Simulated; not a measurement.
# BSi+ (triplet): from Hartree-Fock to the top rungs at distance Si1–B2 = 7.216 Å, cc-pVDZ

Aim: climb from Hartree-Fock through coupled cluster and multireference methods for BSi+ (triplet) at one geometry and basis, and see what each rung misses.

Program: an electronic-structure code, Gaussian basis. Level of theory: cc-pVDZ, core rule «outside noble gas», up to 6 orbitals frozen. These are calculated values, not measurements.

Plan: UHF; CCSD(T) on ROHF; CCSD(T) on UHF; BCCD(T) on ROHF; CISD; CCSDT(Q) on ROHF; CCSDT(Q) on UHF; CASSCF and MRCISD+Q, 4 electrons in 4 orbitals; CASSCF and NEVPT2, 4 electrons in 4 orbitals; CASSCF and MRCISD+Q, 6 electrons in 8 orbitals; CASSCF and NEVPT2, 6 electrons in 8 orbitals; Full CI.

17 further runs of the same task are left out: 1 for a known fault of the program, 13 that didn't finish, 3 set aside as unsound or not needed.

## (1) The geometry

The geometry derives from a PBE0/def2-TZVP stationary point (not a proven minimum). One bond is set to the value named and the two fragments are kept rigid.

2 atoms, charge 1, spin multiplicity 3.

Atoms are counted from 1 here; the program's logs count them from 0.

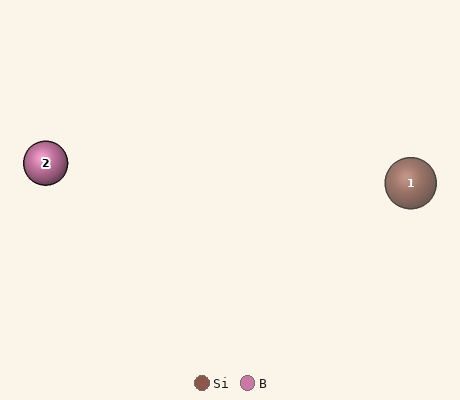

The structure; silicon brown, boron pink; atoms are numbered from 1 in the order of the file.

In the tables R marks a restricted open-shell determinant and U an unrestricted one; 'pair' is the active space of 4 electrons in 4 orbitals; 'valence' is the active space of 6 electrons in 8 orbitals; energies count from the table's Hartree-Fock row.

## (2) UHF

Contents of in.yaml:

```yaml
crystal:
  periodic: [false, false, false]
  atoms:
    - {symbol: Si, position_ang: [0.000000, 0.000000, 0.000000]}
    - {symbol: B, position_ang: [0.000000, 0.000000, 7.216000]}
basis:
  gaussian: {orbitals: cc-pVDZ}
total_charge: 1
magnetization: {spin_polarized: true, initial_magnetization: 2}
hamiltonian: {xc: hf}
output: {orbitals: {seedname: orbitals}}
```

The run is started by

```sh
$ dft run in.yaml --threads 1 --pin off --events-out ev --progress --plain --max-ram 2393MiB
```

Output:

```text
Functional definition: HF
  name "HF"
  cite "Fock, Z. Phys. 61, 126 (1930) doi:10.1007/BF01340294"
  parent pbe
  exchange = exact_x
  correlation = 0
318 factors; integrals over basis functions are off by at most 9.6e-5 eV
mean field evaluation 1: about -8519.1099 eV, gradient 5.8e0 eV
mean field evaluation 2: about -8519.1257 eV, gradient 5.8e0 eV
mean field evaluation 4: about -8519.4923 eV, gradient 3.2e-1 eV
mean field evaluation 8: about -8519.4946 eV, gradient 3.9e-3 eV
mean field evaluation 16: about -8519.4946 eV, gradient 9.1e-6 eV
mean field evaluation 32: about -8519.4678 eV, gradient 8.8e-2 eV
mean field evaluation 64: about -8505.6146 eV, gradient 1.3e1 eV
mean field evaluation 96: about -8519.4707 eV, gradient 3.0e-1 eV
mean field evaluation 128: about -8519.8912 eV, gradient 7.5e-3 eV
mean field evaluation 160: about -8519.7705 eV, gradient 2.4e0 eV
mean field evaluation 192: about -8519.4340 eV, gradient 3.8e-1 eV
mean field evaluation 224: about -8519.3308 eV, gradient 6.2e0 eV
mean field evaluation 256: about -8519.8549 eV, gradient 3.0e-2 eV
mean field evaluation 288: about -8519.8882 eV, gradient 1.6e-2 eV
mean field evaluation 320: about -8519.8802 eV, gradient 1.9e-1 eV
mean field evaluation 352: about -8518.9458 eV, gradient 9.7e0 eV
mean field evaluation 384: about -8519.8555 eV, gradient 2.1e-2 eV
mean field evaluation 416: about -8519.8243 eV, gradient 7.7e-1 eV
mean field evaluation 448: about -8519.4946 eV, gradient 6.8e-4 eV
mean field -8519.89594986 eV, -313.1004011645 hartree, gradient 1.4e-6 eV, S^2 2.019968; 7 other end points of the search recorded, 0 dependent functions left out
reference -8519.89594986 eV, -313.1004011645 hartree; 10, 8 occupied and 22, 24 virtual orbitals, 318 factors
Total energy: -8519.89594986 eV, -313.1004011645 hartree
```

Wall time 0.84 s (1 thread of Arm Neoverse V1, shared host).

From the report: ⟨S²⟩ of the determinant 2.020 (pure triplet: 2.00).

## (3) CCSD(T) on ROHF

Contents of in.yaml:

```yaml
crystal:
  periodic: [false, false, false]
  atoms:
    - {symbol: Si, position_ang: [0.000000, 0.000000, 0.000000]}
    - {symbol: B, position_ang: [0.000000, 0.000000, 7.216000]}
basis:
  gaussian: {orbitals: cc-pVDZ}
total_charge: 1
magnetization: {spin_polarized: false, initial_magnetization: 2}
correlation: {method: ccsd_t, electrons: outside_noble_gas}
output: {forces: true}
```

Same command.

Output, shortened:

```text
Functional definition: HF
  name "HF"
  cite "Fock, Z. Phys. 61, 126 (1930) doi:10.1007/BF01340294"
  parent pbe
[...]
318 factors; integrals over basis functions are off by at most 9.6e-5 eV
[...]
mean field -8519.68992787 eV, -313.0928299959 hartree, gradient 2.2e-6 eV, S^2 2.000000; 26 other end points of the search recorded, 0 dependent functions left out
[...]
determinant -8519.68992787 eV, -313.0928299959 hartree, with singles and doubles -8522.93127520 eV, -313.2119473134 hartree
determinant -8519.68504480 eV, -313.0926505463 hartree, with singles and doubles -8522.92408395 eV, -313.2116830398 hartree
determinant -8519.64894216 eV, -313.0913237989 hartree, with singles and doubles -8522.89114571 eV, -313.2104725819 hartree
determinant -8519.64826799 eV, -313.0912990236 hartree, with singles and doubles -8522.89047442 eV, -313.2104479123 hartree
[...]
determinant -8519.32791833 eV, -313.0795263909 hartree, with singles and doubles -8522.83753824 eV, -313.2085025434 hartree
6 core orbitals not correlated: weight in the atoms' cores, before any rotation towards them, 1.000 or more for the frozen orbitals, at most 0.000 for the correlated occupied ones
reference -8519.68992787 eV, -313.0928299959 hartree; 4, 2 occupied and 22, 24 virtual orbitals, 318 factors
second order -2.00521381 eV of doubles, -0.12909140 eV of singles
cycle   1  -3.23988469 eV  change   -6.7e-8 eV  update   5.9e-6
[...]
cycle   5  -3.23988565 eV  change   -1.4e-9 eV  update   2.1e-9
perturbative correction -0.04449702 eV, -0.0016352355 hartree
[...]
Total energy: -8522.97431054 eV, -313.2135288329 hartree
Atom 0 at     0.000000     0.000000     0.000000 Å, force     0.000000     0.000000     0.016266 eV/Å
Atom 1 at     0.000000     0.000000     7.216000 Å, force    -0.000000    -0.000000    -0.016266 eV/Å
Dipole moment:     0.000000     0.000000    -1.842456 e Å
```

Wall time 5.5 s (1 thread of Arm Neoverse V1, shared host).

From the report: correlation -3.2844 eV; T1 0.024; largest double amplitude 0.13.

## (4) CCSD(T) on UHF

in.yaml: that of step 3 with these lines changed.

```diff
@@ -8,3 +8,3 @@
 total_charge: 1
-magnetization: {spin_polarized: false, initial_magnetization: 2}
+magnetization: {spin_polarized: true, initial_magnetization: 2}
 correlation: {method: ccsd_t, electrons: outside_noble_gas}
```

Launched as before.

Output, shortened:

```text
Functional definition: HF
  name "HF"
  cite "Fock, Z. Phys. 61, 126 (1930) doi:10.1007/BF01340294"
  parent pbe
[...]
318 factors; integrals over basis functions are off by at most 9.6e-5 eV
[...]
mean field -8519.89594986 eV, -313.1004011645 hartree, gradient 1.2e-6 eV, S^2 2.019968; 31 other end points of the search recorded, 0 dependent functions left out
determinant -8519.89594986 eV, -313.1004011645 hartree, with singles and doubles -8522.93808217 eV, -313.2121974648 hartree
determinant -8519.89121137 eV, -313.1002270281 hartree, with singles and doubles -8522.93022271 eV, -313.2119086349 hartree
determinant -8519.85629947 eV, -313.0989440395 hartree, with singles and doubles -8522.89505519 eV, -313.2106162525 hartree
determinant -8519.85572961 eV, -313.0989230975 hartree, with singles and doubles -8522.89421718 eV, -313.2105854561 hartree
[...]
determinant -8519.41897088 eV, -313.0828725103 hartree, with singles and doubles -8522.83966020 eV, -313.2085805241 hartree
6 core orbitals not correlated: weight in the atoms' cores, before any rotation towards them, 1.000 or more for the frozen orbitals, at most 0.000 for the correlated occupied ones
reference -8519.89594986 eV, -313.1004011645 hartree; 4, 2 occupied and 22, 24 virtual orbitals, 318 factors
second order -1.93880084 eV of doubles, -0.00000000 eV of singles
cycle   1  -3.04034718 eV  change   -3.0e-7 eV  update   5.6e-6
[...]
cycle   9  -3.04034785 eV  change   2.4e-10 eV  update   1.6e-9
perturbative correction -0.03931222 eV, -0.0014446976 hartree
[...]
Total energy: -8522.97560994 eV, -313.2135765849 hartree
Atom 0 at     0.000000     0.000000     0.000000 Å, force     0.000000     0.000000     0.016164 eV/Å
Atom 1 at     0.000000     0.000000     7.216000 Å, force    -0.000000    -0.000000    -0.016164 eV/Å
Dipole moment:    -0.000000     0.000000    -1.844081 e Å
```

It took 6.5 s on 1 thread of Arm Neoverse V1, shared host.

From the report: ⟨S²⟩ of the determinant 2.020 (pure triplet: 2.00); correlation -3.0797 eV; T1 0.013; largest double amplitude 0.13.

## (5) BCCD(T) on ROHF

Contents of in.yaml:

```yaml
crystal:
  periodic: [false, false, false]
  atoms:
    - {symbol: Si, position_ang: [0.000000, 0.000000, 0.000000]}
    - {symbol: B, position_ang: [0.000000, 0.000000, 7.216000]}
basis:
  gaussian: {orbitals: cc-pVDZ}
total_charge: 1
magnetization: {spin_polarized: false, initial_magnetization: 2}
correlation: {method: bccd_t, electrons: outside_noble_gas}
```

Launched as before.

Output, shortened:

```text
Functional definition: HF
  name "HF"
  cite "Fock, Z. Phys. 61, 126 (1930) doi:10.1007/BF01340294"
  parent pbe
[...]
318 factors; integrals over basis functions are off by at most 9.6e-5 eV
[...]
mean field -8519.68992787 eV, -313.0928299959 hartree, gradient 2.2e-6 eV, S^2 2.000000; 26 other end points of the search recorded, 0 dependent functions left out
[...]
determinant -8519.68992787 eV, -313.0928299959 hartree, with singles and doubles -8522.93127520 eV, -313.2119473134 hartree
determinant -8519.68504480 eV, -313.0926505463 hartree, with singles and doubles -8522.92408395 eV, -313.2116830398 hartree
determinant -8519.64894216 eV, -313.0913237989 hartree, with singles and doubles -8522.89114571 eV, -313.2104725819 hartree
determinant -8519.64826799 eV, -313.0912990236 hartree, with singles and doubles -8522.89047442 eV, -313.2104479123 hartree
[...]
determinant -8519.39606916 eV, -313.0820308877 hartree, with singles and doubles -8522.82243560 eV, -313.2079475319 hartree
determinant -8519.33816476 eV, -313.0799029400 hartree, with singles and doubles -8522.77095988 eV, -313.2060558338 hartree
determinant -8519.32791833 eV, -313.0795263909 hartree, with singles and doubles -8522.83753824 eV, -313.2085025434 hartree
6 core orbitals not correlated: weight in the atoms' cores, before any rotation towards them, 1.000 or more for the frozen orbitals, at most 0.000 for the correlated occupied ones
reference -8519.68992787 eV, -313.0928299959 hartree; 4, 2 occupied and 22, 24 virtual orbitals, 318 factors
second order -2.00521381 eV of doubles, -0.12909140 eV of singles
cycle   1  -3.24505136 eV  change   -5.2e-3 eV  update   1.6e-3
[...]
cycle  12  -3.24289026 eV  change    4.0e-6 eV  update   5.6e-6
perturbative correction -0.04164259 eV, -0.0015303369 hartree
Total energy: -8522.97446072 eV, -313.2135343519 hartree
```

It took 4.2 s on 1 thread of Arm Neoverse V1, shared host.

From the report: correlation -3.2845 eV; largest double amplitude 0.13.

## (6) CISD

in.yaml: that of step 5 with these lines changed.

```diff
@@ -9,2 +9,2 @@
 magnetization: {spin_polarized: false, initial_magnetization: 2}
-correlation: {method: bccd_t, electrons: outside_noble_gas}
+correlation: {active_space: {ras: {orbitals: [2, 2, 22], electrons: 6, max_holes: 2, max_particles: 2}, fixed_orbitals: true}}
```

The command is unchanged.

Output, shortened:

```text
Functional definition: HF
  name "HF"
  cite "Fock, Z. Phys. 61, 126 (1930) doi:10.1007/BF01340294"
  parent pbe
[...]
318 factors; integrals over basis functions are off by at most 9.6e-5 eV
[...]
mean field -8519.68992787 eV, -313.0928299959 hartree, gradient 2.2e-6 eV, S^2 2.000000; 22 other end points of the search recorded, 0 dependent functions left out
reference -8519.68992787 eV, -313.0928299959 hartree; 10, 8 occupied and 22, 24 virtual orbitals, 318 factors
state -8522.74669961 eV, -313.2051642854 hartree
Total energy: -8522.74669961 eV, -313.2051642854 hartree
```

It took 1.4 s on 1 thread of Arm Neoverse V1, shared host.

From the report: 5,296 determinants.

## (7) CCSDT(Q) on ROHF

in.yaml: that of step 6 with these lines changed.

```diff
@@ -9,2 +9,2 @@
 magnetization: {spin_polarized: false, initial_magnetization: 2}
-correlation: {active_space: {ras: {orbitals: [2, 2, 22], electrons: 6, max_holes: 2, max_particles: 2}, fixed_orbitals: true}}
+correlation: {method: ccsdt_q, electrons: outside_noble_gas}
```

Launched as before.

Output:

```text
Functional definition: HF
  name "HF"
  cite "Fock, Z. Phys. 61, 126 (1930) doi:10.1007/BF01340294"
  parent pbe
  exchange = exact_x
  correlation = 0
524 factors; integrals over basis functions are off by at most 4.2e-8 eV
mean field evaluation 1: about -8519.1739 eV, gradient 6.3e0 eV
mean field evaluation 2: about -8519.1819 eV, gradient 6.3e0 eV
mean field evaluation 4: about -8519.2525 eV, gradient 5.0e0 eV
mean field evaluation 8: about -8519.2960 eV, gradient 4.2e0 eV
mean field evaluation 16: about -8519.3961 eV, gradient 1.9e-6 eV
mean field evaluation 32: about -8519.3961 eV, gradient 1.7e-3 eV
mean field evaluation 64: about -8519.6483 eV, gradient 2.0e-2 eV
mean field evaluation 96: about -8519.6844 eV, gradient 2.4e-1 eV
mean field evaluation 128: about -8519.6489 eV, gradient 9.3e-7 eV
mean field evaluation 160: about -8519.6896 eV, gradient 4.7e-3 eV
mean field evaluation 192: about -8518.6715 eV, gradient 7.6e0 eV
mean field evaluation 224: about -8519.6899 eV, gradient 3.3e-3 eV
mean field evaluation 256: about -8519.6636 eV, gradient 5.9e-1 eV
mean field evaluation 288: about -8519.6850 eV, gradient 3.9e-4 eV
mean field evaluation 320: about -8519.2395 eV, gradient 5.8e0 eV
mean field evaluation 352: about -8519.6483 eV, gradient 1.4e-2 eV
mean field evaluation 384: about -8519.6899 eV, gradient 1.1e-2 eV
mean field evaluation 416: about -8519.6290 eV, gradient 7.7e-1 eV
mean field evaluation 448: about -8519.6476 eV, gradient 6.4e-4 eV
mean field evaluation 480: about -8519.3960 eV, gradient 2.4e-2 eV
mean field evaluation 512: about -8519.3381 eV, gradient 8.0e-2 eV
mean field evaluation 544: about -8519.6899 eV, gradient 3.6e-3 eV
mean field evaluation 576: about -8519.6221 eV, gradient 1.5e0 eV
mean field evaluation 608: about -8519.6141 eV, gradient 1.6e0 eV
mean field evaluation 640: about -8519.6489 eV, gradient 1.8e-3 eV
mean field evaluation 672: about -8519.3382 eV, gradient 9.0e-5 eV
mean field evaluation 704: about -8519.6483 eV, gradient 8.0e-3 eV
mean field evaluation 736: about -8519.3950 eV, gradient 5.1e-2 eV
mean field evaluation 768: about -8519.3489 eV, gradient 4.3e0 eV
mean field evaluation 800: about -8519.6898 eV, gradient 4.0e-2 eV
mean field evaluation 832: about -8519.6476 eV, gradient 2.9e-2 eV
mean field evaluation 864: about -8519.6489 eV, gradient 5.3e-3 eV
mean field evaluation 896: about -8519.3953 eV, gradient 4.5e-2 eV
mean field evaluation 928: about -8518.5630 eV, gradient 1.1e1 eV
mean field evaluation 960: about -8519.6899 eV, gradient 2.5e-3 eV
mean field evaluation 992: about -8519.6476 eV, gradient 2.9e-2 eV
mean field evaluation 1024: about -8519.6476 eV, gradient 2.9e-2 eV
mean field evaluation 1056: about -8519.3960 eV, gradient 1.8e-2 eV
mean field evaluation 1088: about -8518.6741 eV, gradient 7.5e0 eV
mean field evaluation 1120: about -8519.6899 eV, gradient 1.4e-2 eV
mean field evaluation 1152: about -8519.6317 eV, gradient 1.1e0 eV
mean field evaluation 1184: about -8519.5945 eV, gradient 1.9e0 eV
mean field evaluation 1216: about -8519.3953 eV, gradient 9.6e-2 eV
mean field evaluation 1248: about -8519.3279 eV, gradient 1.3e-4 eV
mean field -8519.68993134 eV, -313.0928301234 hartree, gradient 2.2e-6 eV, S^2 2.000000; 26 other end points of the search recorded, 0 dependent functions left out
mean field evaluation 1280: about -8518.8315 eV, gradient 9.2e0 eV
mean field evaluation 1312: about -8519.4847 eV, gradient 1.8e-1 eV
mean field evaluation 1344: about -8519.8493 eV, gradient 7.0e-1 eV
mean field evaluation 1376: about -8519.8908 eV, gradient 3.0e-2 eV
mean field evaluation 1408: about -8519.8953 eV, gradient 5.1e-3 eV
mean field evaluation 1440: about -8519.4924 eV, gradient 2.0e-1 eV
mean field evaluation 1472: about -8519.8941 eV, gradient 2.1e-2 eV
mean field evaluation 1504: about -8519.8956 eV, gradient 3.8e-2 eV
mean field evaluation 1536: about -8519.8493 eV, gradient 6.2e-1 eV
mean field evaluation 1568: about -8519.8788 eV, gradient 1.5e-1 eV
determinant -8519.68993134 eV, -313.0928301234 hartree, with singles and doubles -8522.93129425 eV, -313.2119480134 hartree
determinant -8519.68504922 eV, -313.0926507088 hartree, with singles and doubles -8522.92410476 eV, -313.2116838045 hartree
determinant -8519.64894568 eV, -313.0913239284 hartree, with singles and doubles -8522.89116508 eV, -313.2104732936 hartree
determinant -8519.64827149 eV, -313.0912991522 hartree, with singles and doubles -8522.89049368 eV, -313.2104486200 hartree
determinant -8519.64764589 eV, -313.0912761620 hartree, with singles and doubles -8522.88969212 eV, -313.2104191632 hartree
determinant -8519.39607096 eV, -313.0820309538 hartree, with singles and doubles -8522.82698490 eV, -313.2081147154 hartree
determinant -8519.33816668 eV, -313.0799030106 hartree, with singles and doubles -8522.77262377 eV, -313.2061169809 hartree
determinant -8519.32791945 eV, -313.0795264319 hartree, with singles and doubles -8522.82283333 eV, -313.2079621482 hartree
determinant -8519.68993134 eV, -313.0928301234 hartree, with singles and doubles -8522.92983189 eV, -313.2118942728 hartree
determinant -8519.68504922 eV, -313.0926507088 hartree, with singles and doubles -8522.92545511 eV, -313.2117334288 hartree
determinant -8519.64894568 eV, -313.0913239284 hartree, with singles and doubles -8522.89191582 eV, -313.2105008826 hartree
determinant -8519.64827149 eV, -313.0912991522 hartree, with singles and doubles -8522.89128361 eV, -313.2104776493 hartree
determinant -8519.64764589 eV, -313.0912761620 hartree, with singles and doubles -8522.89074461 eV, -313.2104578416 hartree
determinant -8519.39607096 eV, -313.0820309538 hartree, with singles and doubles -8522.82244165 eV, -313.2079477539 hartree
determinant -8519.33816668 eV, -313.0799030106 hartree, with singles and doubles -8522.77097042 eV, -313.2060562214 hartree
determinant -8519.32791945 eV, -313.0795264319 hartree, with singles and doubles -8522.83754459 eV, -313.2085027769 hartree
6 core orbitals not correlated: weight in the atoms' cores, before any rotation towards them, 1.000 or more for the frozen orbitals, at most 0.000 for the correlated occupied ones
reference -8519.68993134 eV, -313.0928301234 hartree; 4, 2 occupied and 22, 24 virtual orbitals, 524 factors
second order -2.00523105 eV of doubles, -0.12909175 eV of singles
cycle   1  -2.82303827 eV  change   -6.9e-1 eV  update   8.5e-2
cycle   2  -3.26481411 eV  change   -4.4e-1 eV  update   4.0e-2
cycle   3  -3.30113474 eV  change   -3.6e-2 eV  update   8.6e-3
cycle   4  -3.30536977 eV  change   -4.2e-3 eV  update   2.0e-3
cycle   5  -3.30507073 eV  change    3.0e-4 eV  update   2.2e-3
cycle   6  -3.30493150 eV  change    1.4e-4 eV  update   1.7e-3
cycle   7  -3.30353949 eV  change    1.4e-3 eV  update   1.7e-3
cycle   8  -3.30453652 eV  change   -1.0e-3 eV  update   1.6e-3
cycle   9  -3.30497103 eV  change   -4.3e-4 eV  update   1.5e-3
cycle  10  -3.30371002 eV  change    1.3e-3 eV  update   1.4e-3
cycle  11  -3.30340383 eV  change    3.1e-4 eV  update   1.0e-3
cycle  12  -3.30340368 eV  change    1.5e-7 eV  update   5.6e-4
cycle  13  -3.30403665 eV  change   -6.3e-4 eV  update   5.4e-4
cycle  14  -3.30405311 eV  change   -1.6e-5 eV  update   1.0e-3
cycle  15  -3.30400485 eV  change    4.8e-5 eV  update   1.4e-3
cycle  16  -3.30398937 eV  change    1.5e-5 eV  update   2.7e-3
cycle  17  -3.30398542 eV  change    4.0e-6 eV  update   1.5e-4
cycle  18  -3.30398827 eV  change   -2.8e-6 eV  update   1.5e-4
cycle  19  -3.30399370 eV  change   -5.4e-6 eV  update   3.3e-4
cycle  20  -3.30399548 eV  change   -1.8e-6 eV  update   4.9e-4
cycle  21  -3.30402238 eV  change   -2.7e-5 eV  update   4.2e-5
cycle  22  -3.30403469 eV  change   -1.2e-5 eV  update   1.2e-3
cycle  23  -3.30402859 eV  change    6.1e-6 eV  update   7.0e-4
cycle  24  -3.30400606 eV  change    2.3e-5 eV  update   5.6e-4
cycle  25  -3.30400237 eV  change    3.7e-6 eV  update   1.2e-3
cycle  26  -3.30399222 eV  change    1.0e-5 eV  update   4.0e-4
cycle  27  -3.30399449 eV  change   -2.3e-6 eV  update   2.6e-4
cycle  28  -3.30399593 eV  change   -1.4e-6 eV  update   3.1e-4
cycle  29  -3.30399817 eV  change   -2.2e-6 eV  update   6.2e-5
cycle  30  -3.30399918 eV  change   -1.0e-6 eV  update   8.7e-5
cycle  31  -3.30400006 eV  change   -8.7e-7 eV  update   3.3e-5
cycle  32  -3.30399964 eV  change    4.2e-7 eV  update   2.9e-5
cycle  33  -3.30399895 eV  change    6.9e-7 eV  update   4.1e-5
cycle  34  -3.30399828 eV  change    6.7e-7 eV  update   4.5e-5
cycle  35  -3.30399811 eV  change    1.7e-7 eV  update   6.2e-5
cycle  36  -3.30399820 eV  change   -8.5e-8 eV  update   3.0e-5
cycle  37  -3.30399814 eV  change    6.2e-8 eV  update   3.0e-5
cycle  38  -3.30399884 eV  change   -7.1e-7 eV  update   8.4e-5
cycle  39  -3.30399913 eV  change   -2.9e-7 eV  update   6.7e-5
cycle  40  -3.30399907 eV  change    5.7e-8 eV  update   1.2e-5
cycle  41  -3.30399903 eV  change    3.8e-8 eV  update   3.2e-5
cycle  42  -3.30399902 eV  change    1.4e-8 eV  update   1.1e-5
cycle  43  -3.30399903 eV  change   -1.3e-8 eV  update   1.2e-5
cycle  44  -3.30399911 eV  change   -7.6e-8 eV  update   3.1e-6
cycle  45  -3.30399908 eV  change    2.6e-8 eV  update   7.5e-6
cycle  46  -3.30399905 eV  change    3.2e-8 eV  update   6.2e-6
cycle  47  -3.30399902 eV  change    3.2e-8 eV  update   3.4e-6
cycle  48  -3.30399899 eV  change    3.3e-8 eV  update   4.5e-7
perturbative correction -0.00005322 eV, -0.0000019559 hartree
Total energy: -8522.99398355 eV, -313.2142518025 hartree
```

It took 9 s on 1 thread of Arm Neoverse V1, shared host.

From the report: correlation -3.3041 eV; T1 0.030; largest double amplitude 0.13.

[end of part 1 of 2]
